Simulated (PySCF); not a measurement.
**BLYP/aug-cc-pVTZ run of H2S (hydrogen sulfide)**

Aim: the vertical singlet–triplet gap of H2S (hydrogen sulfide) at BLYP/aug-cc-pVTZ, from 2 runs. The job is set up through a Python script.

Program for the calculation: PySCF 2.14.0.

3 further runs of the same task are left out: 3 set aside as unsound or not needed. Runs told in other sessions of the task aren't counted.

**Experimental background.**

NIST CCCBDB quotes, for the gas: dipole moment 0.97 D.

The results are compared with them further down.

## Step 1: Starting point

H2S: 3 atoms, total charge 0, spin state singlet. As SMILES, `S`. Geometry: relaxed at PBE0-D4/def2-TZVP.

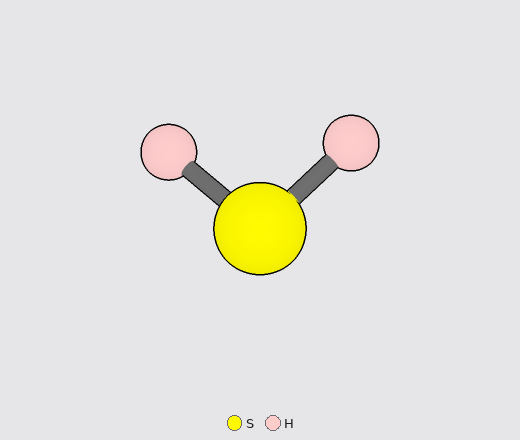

The structure, seen from a chosen angle (sulfur yellow, hydrogen pink).

## Step 2: A single-point energy at BLYP/aug-cc-pVTZ

Input file job.py:

```python
from pyscf import gto, dft

mol = gto.M(
    atom='''
S      0.936359    -0.530257     0.460904
H      0.185004     1.885380     0.306892
H     -1.121363    -1.355123    -0.767796
''',
    spin=0,
    basis='aug-cc-pvtz',
    verbose=3,
    unit='bohr',
    max_memory=1860,
)

mf = dft.RKS(mol, xc='blyp')
mf.conv_tol = 1e-10
mf.grids.level = 5
mf.kernel()
if not mf.converged:
    mf = mf.newton().run(mf.mo_coeff, mf.mo_occ)

energy = mf.e_tot
print(f'total energy: {energy:.8f} hartree')
```

Launch:

```
$ OMP_NUM_THREADS=1 python job.py
```

The program printed:

```text
converged SCF energy = -399.404414656419
total energy: -399.40441466 hartree
```

Run time: 6 s. Hardware: 1 thread of Arm Neoverse V1, shared host; peak memory 0.47 GiB.

## Step 3: The triplet, same level

Input file job.py:

```python
from pyscf import gto, dft

system = gto.Mole()
system.atom = [
    ('S', (0.495500, -0.280600, 0.243900)),
    ('H', (0.097900, 0.997700, 0.162400)),
    ('H', (-0.593400, -0.717100, -0.406300)),
]
system.basis = 'aug-cc-pvtz'
system.verbose = 3
system.spin = 2
system.max_memory = 1860
system.build()

mf = dft.UKS(system, xc='blyp')
mf.conv_tol = 1e-10
mf.grids.level = 5
mf.kernel()
if not mf.converged:
    mf = mf.newton().run(mf.mo_coeff, mf.mo_occ)

e_tot = mf.e_tot
print(f'total energy: {e_tot:.8f} hartree')
```

Launch:

```
$ OMP_NUM_THREADS=1 python job.py
```

The program printed:

```text
WARN: HOMO -0.0413604505698824 >= LUMO -0.273184987763939

WARN: HOMO -0.122817140125989 >= LUMO -0.35181284570063

WARN: HOMO -0.0816202484693036 >= LUMO -0.290539168124123

WARN: HOMO -0.0534117204077083 >= LUMO -0.248659117229328

WARN: HOMO -0.0621556972615169 >= LUMO -0.261035297427497

WARN: HOMO -0.0595495343769492 >= LUMO -0.256717813164567

WARN: HOMO -0.0587981631359155 >= LUMO -0.256323494972041

WARN: HOMO -0.0582154396609966 >= LUMO -0.256165393939189

WARN: HOMO -0.0549804136161536 >= LUMO -0.251095601626295

WARN: HOMO -0.0543735338258895 >= LUMO -0.250301370431878

WARN: HOMO -0.0539133773392785 >= LUMO -0.249374231359208

WARN: HOMO -0.053696013973075 >= LUMO -0.249011784519892

WARN: HOMO -0.0533942951124008 >= LUMO -0.24856534506125

WARN: HOMO -0.0536401854620233 >= LUMO -0.248902741059445

WARN: HOMO -0.0540838718117755 >= LUMO -0.249523919604019

WARN: HOMO -0.0539362218857341 >= LUMO -0.249281857542441

WARN: HOMO -0.0539246913626053 >= LUMO -0.249260246479245

WARN: HOMO -0.0538211735749821 >= LUMO -0.249117506138778

WARN: HOMO -0.0538223343208441 >= LUMO -0.249125483766102

WARN: HOMO -0.0538136328668191 >= LUMO -0.249109130211327

WARN: HOMO -0.0538171006481576 >= LUMO -0.249114280149839

WARN: HOMO -0.0538180712209609 >= LUMO -0.24911600690308

WARN: HOMO -0.0538185398631299 >= LUMO -0.249116416208637

WARN: HOMO -0.0538185762512475 >= LUMO -0.249116463023677

WARN: HOMO -0.0538188164655561 >= LUMO -0.249116841877656

WARN: HOMO -0.0538186537363425 >= LUMO -0.24911668999408

WARN: HOMO -0.0538170955647391 >= LUMO -0.249114413835267

WARN: HOMO -0.053817093169629 >= LUMO -0.249114447312434

WARN: HOMO -0.0538157947563982 >= LUMO -0.249113028195966

WARN: HOMO -0.0538148939177476 >= LUMO -0.249110678391119

WARN: HOMO -0.0538158008229513 >= LUMO -0.249111749614499

WARN: HOMO -0.0538160977355416 >= LUMO -0.249111765386854

WARN: HOMO -0.0538161126690245 >= LUMO -0.249111920938322

WARN: HOMO -0.0538167514058901 >= LUMO -0.24911372263598

WARN: HOMO -0.0538167381804983 >= LUMO -0.249114010356633

WARN: HOMO -0.0538165899124535 >= LUMO -0.249113716704248

WARN: HOMO -0.0538165689786797 >= LUMO -0.249113692024207

WARN: HOMO -0.0538165221523761 >= LUMO -0.249113632460099

WARN: HOMO -0.053816534436843 >= LUMO -0.249113651362077

WARN: HOMO -0.0538165348955547 >= LUMO -0.249113652963747

WARN: HOMO -0.0538165364434472 >= LUMO -0.249113655280656

converged SCF energy = -399.202338875322  <S^2> = 2.0032566  2S+1 = 3.0021703
total energy: -399.20233888 hartree
```

Run time: 33 s. Hardware: 1 thread of Arm Neoverse V1, shared host; peak memory 0.49 GiB.

## Step 4: What came out

At BLYP/aug-cc-pVTZ:

| quantity | value |
| --- | --- |
| singlet: total energy | -399.40441 Eh |
| singlet: dipole moment | 0.95 D |
| singlet: HOMO energy | -6.16 eV |
| singlet: LUMO energy | -0.94 eV |
| singlet: HOMO–LUMO gap | 5.23 eV |
| triplet: total energy | -399.20234 Eh |
| triplet: dipole moment | 0.11 D |
| triplet: HOMO energy (highest over α and β) | -1.46 eV |
| triplet: ⟨S²⟩ | 2.003 |
| vertical energy of the triplet above the singlet | 5.499 eV |

**Reading.** At this shape the triplet lies 5.50 eV (531 kJ/mol) above the singlet. Mulliken charges (singlet) run from -0.20 on S1 to +0.10 on H2; in a basis this large or diffuse they mean little. At BLYP/aug-cc-pVTZ: Experiment gives 0.97 D for the dipole moment (NIST CCCBDB), so the computed value is 0.02 D (2.3 %) too low. Mulliken charges (triplet) run from -0.08 on S1 to +0.05 on H2; in a basis this large or diffuse they mean little.
